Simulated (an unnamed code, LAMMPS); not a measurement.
# Amorphous polyisobutylene (as short chains C22H46) at 640 K (136 atoms) in motion

Wanted: a short trajectory of amorphous polyisobutylene (as short chains C22H46) at 640 K (136 atoms) with its pair distributions.

Main program and level: unnamed code; Kohn-Sham DFT, revPBE+D4, PAW (set soft_2), plane waves.

### 1. Starting point

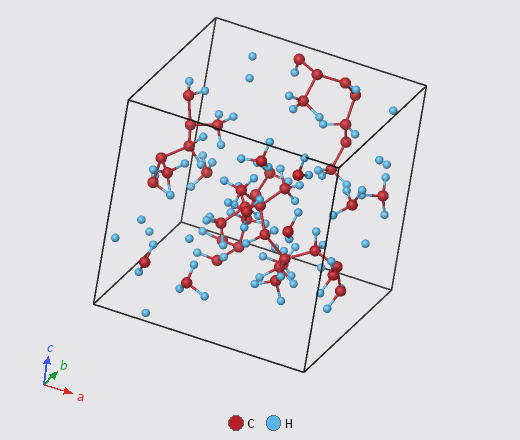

The starting structure, seen from a free direction (carbon red, hydrogen blue). Bonds to atoms that aren't drawn are left out. Some periodic images of atoms are drawn too.

The cell holds 136 atoms: 44 C and 92 H. Its edges and angles: a = 11.429 Å, b = 11.429 Å, c = 11.429 Å, α = 90.0°, β = 90.0°, γ = 90.0°. 2 polyisobutylene chains of 5 units with methyl end groups placed at random, at 0.691 g/cm³; overlaps pushed apart, then 20 ps at 800 K with MMFF94 bonds, angles, torsions, charges and radii (Halgren, J. Comput. Chem. 17, 490 (1996)) in harmonic and 12-6 forms. Snapshot after 30 ps at 640 K and fixed volume.

What the set-up can't give: The network of contacts between molecules at the start is that of the classical potential that made the cell. The density was typed from a rule of thumb and may lie off the real one at this temperature. The Brillouin zone is sampled at Γ only, in a cell whose shortest periodic width is 11 Å.

### 2. How the cell was made

A classical potential supplies the starting structure, since it reaches far longer times than DFT.

This step: classical MD, MMFF94 bonds, angles, torsions, charges and radii (Halgren, J. Comput. Chem. 17, 490 (1996)) in harmonic and 12-6 forms; charges of ions scaled by 0.8 (LAMMPS 22 Jul 2025 - Update 4).

Input file in.lmp:

```
# amorphous polyisobutylene
units real
atom_style full
boundary p p p
bond_style harmonic
angle_style harmonic
dihedral_style opls
improper_style harmonic
special_bonds lj 0 0 0.5 coul 0 0 0.75
read_data data.lmp
neigh_modify delay 0 every 1 check yes one 4000
comm_modify cutoff 12.0
timestep 0.5
thermo_style custom step time temp pe press density
thermo_modify norm yes
# push overlapping molecules apart
pair_style soft 2.6
pair_coeff * * 0.0
variable a equal ramp(1,60)
fix ad all adapt 1 pair soft a * * v_a
velocity all create 800 501249 mom yes dist gaussian
fix lim all nve/limit 0.03
fix lan all langevin 800 800 50 501250 zero yes
thermo 1000
run 3000 post no
unfix ad
pair_style lj/cut 9.0
pair_modify mix arithmetic tail yes
pair_coeff 1 1 0.0678 3.3680   # C
pair_coeff 2 2 0.0216 2.5400   # H
thermo 100
minimize 1e-5 1e-3 300 3000
reset_timestep 0
velocity all create 800 501251 mom yes dist gaussian
# [... 13 lines left out ...]
compute msd all msd com yes
thermo 7500
fix md all nvt temp 640 640 100
run 30000 post no
print "== T640: mean square displacement over the hold $(c_msd[4]:%.2f) A^2"
unfix md
uncompute msd
write_dump all custom T640.dump id type xs ys zs modify sort id
```

Launch:

```
$ lmp -in in.lmp -log none -nocite
```

Numbers of over 12 decimals in the logs are rounded to 6 here.

The program printed:

```text
LAMMPS (22 Jul 2025 - Update 4)
Reading data file ...
  orthogonal box = (0 0 0) to (11.42893 11.42893 11.42893)
  136 atoms
  orthogonal box = (0 0 0) to (11.42893 11.42893 11.42893)
  134 bonds
  264 angles
  378 dihedrals
   Step          Time           Temp          PotEng         Press         Density
         0   0              800            1.1320597     -18036.503      0.69099956
      1000   500            591.4117       3.5053079     -3707.4411      0.69099956
      2000   1000           611.5618       3.7252285      4864.2722      0.69099956
      3000   1500           573.69738      3.6856725      9768.086       0.69099956
[... 26 lines left out ...]
   Step          Time           Temp          PotEng         Press         Density
[... 4 lines left out ...]
   Step          Time           Temp          PotEng         Press         Density
[... 2 lines left out ...]
     52500   51500          595.01047      2.7229144      6290.6816      0.69099956
     60000   59000          646.96857      2.5503692     -8449.1608      0.69099956
     67500   66500          654.41058      2.5555538      536.51369      0.69099956
     72000   71000          632.48306      2.6100714      9440.8597      0.69099956
== T640: mean square displacement over the hold 17.01 A^2
```

The input also reads data.lmp (atoms, bonds and types; not printed here).

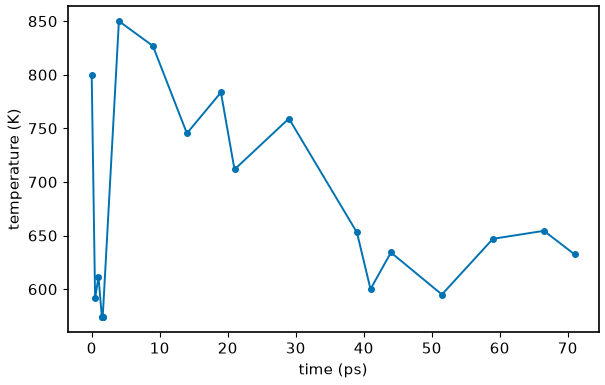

Temperature, plotted against time.

### 3. Single point at the start

A single point comes first, to see the forces before anything moves.

Input file input.yaml:

```yaml
crystal:
  lattice:
    - [11.42893, 0.0, 0.0]
    - [0.0, 11.42893, 0.0]
    - [0.0, 0.0, 11.42893]
  atoms:
    - { symbol: C, position: [0.36452, 0.44446, 0.33948] }
    - { symbol: C, position: [0.44479, 0.4921, 0.4259] }
    - { symbol: C, position: [0.53484, 0.42252, 0.4904] }
    - { symbol: C, position: [0.46217, 0.3485, 0.57176] }
    - { symbol: C, position: [0.60303, 0.51333, 0.55987] }
    - { symbol: C, position: [0.60533, 0.34172, 0.40565] }
    - { symbol: C, position: [0.70312, 0.37239, 0.30508] }
    - { symbol: C, position: [0.71547, 0.26239, 0.24748] }
    - { symbol: C, position: [0.65745, 0.45767, 0.21686] }
    - { symbol: C, position: [0.81855, 0.41769, 0.36644] }
    - { symbol: C, position: [0.94182, 0.38056, 0.34401] }
    - { symbol: C, position: [0.97382, 0.25056, 0.36668] }
    - { symbol: C, position: [0.96577, 0.41236, 0.22103] }
    - { symbol: C, position: [0.02228, 0.45897, 0.41886] }
    - { symbol: C, position: [0.04459, 0.44585, 0.55086] }
    - { symbol: C, position: [0.95067, 0.41554, 0.63506] }
    - { symbol: C, position: [0.12218, 0.32986, 0.55099] }
    - { symbol: C, position: [0.12746, 0.54608, 0.59711] }
    - { symbol: C, position: [0.07614, 0.67077, 0.63409] }
    - { symbol: C, position: [0.97685, 0.73376, 0.56053] }
    - { symbol: C, position: [0.16877, 0.76016, 0.62727] }
    - { symbol: C, position: [0.04529, 0.67046, 0.76675] }
    - { symbol: H, position: [0.3236, 0.36376, 0.37229] }
    - { symbol: H, position: [0.3968, 0.42696, 0.24952] }
    - { symbol: H, position: [0.28965, 0.50185, 0.32227] }
    - { symbol: H, position: [0.38937, 0.52493, 0.49605] }
    - { symbol: H, position: [0.48822, 0.56271, 0.3693] }
    - { symbol: H, position: [0.47133, 0.25969, 0.53896] }
    - { symbol: H, position: [0.37511, 0.35737, 0.58595] }
    - { symbol: H, position: [0.51211, 0.34286, 0.64923] }
    - { symbol: H, position: [0.54961, 0.56695, 0.61788] }
    - { symbol: H, position: [0.67706, 0.48138, 0.61387] }
    [... 98 atom lines left out ...]
    - { symbol: H, position: [0.58502, 0.10406, 0.52937] }
    - { symbol: H, position: [0.50791, 0.06028, 0.6428] }
    - { symbol: H, position: [0.6133, 0.1666, 0.65017] }
    - { symbol: H, position: [0.63699, 0.82056, 0.53752] }
    - { symbol: H, position: [0.75694, 0.87883, 0.48375] }
    - { symbol: H, position: [0.61368, 0.95491, 0.44951] }
kpoints:
  mp_grid: { grid: [1, 1, 1] }
hamiltonian:
  xc: revpbe
  dispersion: d4
scf:
  occupations: { method: gaussian, width: 0.05 }
output:
  forces: true
  stress: true
```

Launch:

```
$ dft run input.yaml --threads 4 --pin off --max-ram 8192MiB --backend cpu --events-out ev --progress --plain --runs-dir out
```

The program printed:

```text
Engine: dft, aarch64-unknown-linux-gnu
Pseudopotentials: kind: paw
Pseudopotential: C, paw, valence charge 4, recommended cutoff 420 eV (normal), C.paw
Pseudopotential: H, paw, valence charge 1, recommended cutoff 420 eV (normal), H.paw
[... 5 lines on functional and potentials left out ...]
Crystal: 136 atoms, lattice volume = 1492.852 Å³
Basis set: ecut = 420 eV, 29039 PW (Γ), exchange–correlation on 160×160×160 points (8 copies of the dense FFT grid, shifted against one another)
Bands: 270, of which v1, the nominal top of the filled ones, is band 134 counted from 1 (133 counted from 0)
Symmetry: 1 space group operations
Space group: P1 (ITA 1), of the structure as read, at distance tolerance 1.1e-4 Å
k-points: 1
[... 6 lines on functional and potentials left out ...]
Initial density: superposition of atomic densities (neutral atoms: chi_scale 0, normalization atom), corrected by the library's trained network
Initial wavefunctions: pseudopotential atomic-orbital guess
Functional: x = revpbe(κ = 1.245, μ = 0.219515), c = pbe(β = 0.066725)
SCF iter   1: F=—  HF=-12577.303542 eV  |F-HF|=—  |Δ(HF+E_count)|=         —  Δρ=5.95e-3  dr2=4.77e-1  ethr=1.77e-3  ⟨swp⟩=6.0  Hψ=1282  notcnv=0  defer=48
preconditioner: auto → Resta (q_TF=auto, 2.049 Å⁻¹)  ε∞=2.1  [insulator: Δε(μ)=5.238 eV  Ē_g=15.308 eV  σ=0.050 eV  W_gap=1.00  n_scr=202 (ndim 8)  ℏωp=15.7 eV  f_vac=0.347  D(μ)=0.00/eV (n_scr^D=0)  ε∞_Penn≈2.1]
SCF iter   2: F=—  HF=-12577.288308 eV  |F-HF|=—  |Δ(HF+E_count)|=   1.52e-2  Δρ=2.35e-3  dr2=1.01e-1  ethr=1.78e-4  ⟨swp⟩=3.0  Hψ=451  notcnv=0  defer=130
SCF iter   3: F=—  HF=-12577.317998 eV  |F-HF|=—  |Δ(HF+E_count)|=   2.97e-2  Δρ=8.53e-4  dr2=1.45e-2  ethr=3.75e-5  ⟨swp⟩=3.0  Hψ=268  notcnv=0  defer=15
automatic band count: iteration 3 solves 155 bands in place of 270: the levels show a gap, and the empty bands left out lie too high to hold charge; the band table lists the bands solved (type scf.n_extra_bands for more)
SCF iter   4: F=—  HF=-12577.321537 eV  |F-HF|=—  |Δ(HF+E_count)|=   3.54e-3  Δρ=2.20e-4  dr2=1.08e-3  ethr=5.41e-6  ⟨swp⟩=3.0  Hψ=241  notcnv=0  defer=15
SCF iter   5: F=—  HF=-12577.319898 eV  |F-HF|=—  |Δ(HF+E_count)|=   1.64e-3  Δρ=9.31e-5  dr2=1.78e-4  ethr=4.03e-7  ⟨swp⟩=2.0  Hψ=280  notcnv=0  defer=15
SCF iter   6: F=—  HF=-12577.319587 eV  |F-HF|=—  |Δ(HF+E_count)|=   3.11e-4  Δρ=2.26e-5  dr2=1.08e-5  ethr=6.64e-8  ⟨swp⟩=2.0  Hψ=280  notcnv=0  defer=15
SCF iter   7: F=—  HF=-12577.319540 eV  |F-HF|=—  |Δ(HF+E_count)|=   4.67e-5  Δρ=6.53e-6  dr2=1.05e-6  ethr=4.02e-9  ⟨swp⟩=2.0  Hψ=291  notcnv=0  defer=15
SCF iter   8: F=—  HF=-12577.319533 eV  |F-HF|=—  |Δ(HF+E_count)|=   6.92e-6  Δρ=3.22e-6  dr2=2.06e-7  ethr=3.91e-10  ⟨swp⟩=2.0  Hψ=277  notcnv=0  defer=15
SCF iter   9: F=-12577.319533 eV  HF=-12577.319533 eV  |F-HF|=3.49e-8  |Δ(HF+E_count)|=   3.85e-7  Δρ=7.18e-7  dr2=1.27e-8  ethr=3.73e-11  ⟨swp⟩=4.0  Hψ=540  notcnv=0
SCF 1 converged in 9 iterations: F = -12577.319533 eV  dr2 = 1.27e-8
  greatest PAW one-centre occupation: 0.683 electrons in one spin orbital (limit 2), on the C atom at site 7 (counted from 0), in its partial waves of l = 0
SCF converged after 9 iterations
Free energy (F): -12577.319533 eV
Harris-Foulkes:  -12577.319533 eV  (|F-HF|=3.49e-8)
Internal energy: -12577.319533 eV  (E = F + TS)
E sigma→0 (E₀):  -12577.319533 eV
Fermi energy:    0.087369 eV
--- Per-component energies (eV) ---
  E_band       = -2078.561630
  E_kinetic    = 5363.283314
  E_local      = -23241.368010  (includes V_loc(G=0)·N_el)
  E_nonlocal   = 1331.809247
  E_hartree    = 9278.720923
  E_xc         = -2989.127073
  E_vxc        = -3735.242943  (∫ρ·V_xc dr)
  E_paw        = -4463.154274  (= ΣΔE_a)
  E_vpaw       = -354.351520  (= ΣTr[D̂ρ^β])
  E_aug_tail   = -0.129542  (compensation charges beyond the density's cutoff)
  E_ewald      = 2158.480217
  E_disp       = -15.320966  (pairwise vdW)
  E_core_change = -0.513370  (= ΣΔE_core)
  E_smearing   = -0.000000  (= −TS)
  E_closure    = -0.000000  (closes the sum)
  Σ components = -12577.319533   (vs F -12577.319533, Δ=0.00e0)
--- Forces (eV/Å), atoms counted from 1 ---
  atom   1  C     -1.87677906    -2.14663545    -1.64364615
  atom   2  C      0.90814024     3.07164955    -1.36344387
  atom   3  C     -0.74847408     0.12522019    -1.11118865
  atom   4  C      3.64107002    -2.73035815    -0.71970927
  atom   5  C      0.93091756    -0.90604167     0.46233708
  atom   6  C      1.71553833    -0.52174151     0.80696343
  atom   7  C     -1.63739468     1.71337614     2.62890569
  atom   8  C      0.76627057    -1.64724403    -1.88172340
  atom   9  C      0.31865093    -0.23576309    -1.61497950
  atom  10  C     -1.81722239     1.54204612    -0.56299701
  atom  11  C      0.29919274    -0.90571295     0.97166234
  atom  12  C      2.52592722    -1.05478191    -3.09889086
  atom  13  C      2.81005804    -5.40807937    -1.43933909
  atom  14  C     -0.57585240     1.17715742     0.74858949
[...]
atom 135  H     -1.09634241     0.86388283    -0.06878463
  atom 136  H      0.66692691    -0.93525223     0.37849285
  max |Σ_I F_I| component: 4.30e-5 eV/Å
--- Stress (GPa, compression-positive) ---
        2.891688       0.704570      -0.159875
        0.704570       3.211286      -0.645130
       -0.159875      -0.645129       2.678296
  P = ⅓ Tr σ = 2.9271 GPa (29.271 kbar)
```

Elapsed: 7.9 s, on 4 threads of Arm Neoverse V2, shared host; peak memory 1.5 GiB.

In the SCF lines HF is the Harris–Foulkes energy and dr2 the Hartree energy of the density residual, in eV; the loop may stop once dr2 is under the threshold and the program's other checks hold. Hψ counts applications of the Hamiltonian.

Numbers from this run:

| Property | Result |
| --- | --- |
| free energy | -12577.3195 eV |
| free energy per atom | -92.4803 eV/atom |
| SCF cycles | 9 |
| pressure | 2.927 GPa |
| r.m.s. force component | 1.196 eV/Å |
| longest force | 6.262 eV/Å |
| Fermi energy | 0.08737 eV |

The r.m.s. force component of 1.2 eV/Å and the pressure of 2.9 GPa set the starting point.

Length of the force by element:

```
element  coordination  atoms  mean length of the force (eV/Å)  spread  least  most
      C           all     44                             2.58    1.14  0.558  6.26
      H           all     92                             1.39   0.769  0.311  4.41
```

[end of part 1 of 2]

[Logs are printed without paths, hosts, clocks, repeated set-up lines and the standing remarks that a program may print on its own settings, such as how far it seeks lower states.]

[Hosts, paths, dates, database ids (printed as entryN), source tags and the programs' standing remarks are cut or masked in the printed files.]

[The MMFF94 radii named for the starting cell were scaled by 0.96; in molecules described by MMFF94, hydrogen bound to N, O or S took a small fixed 12-6 site in their place.]
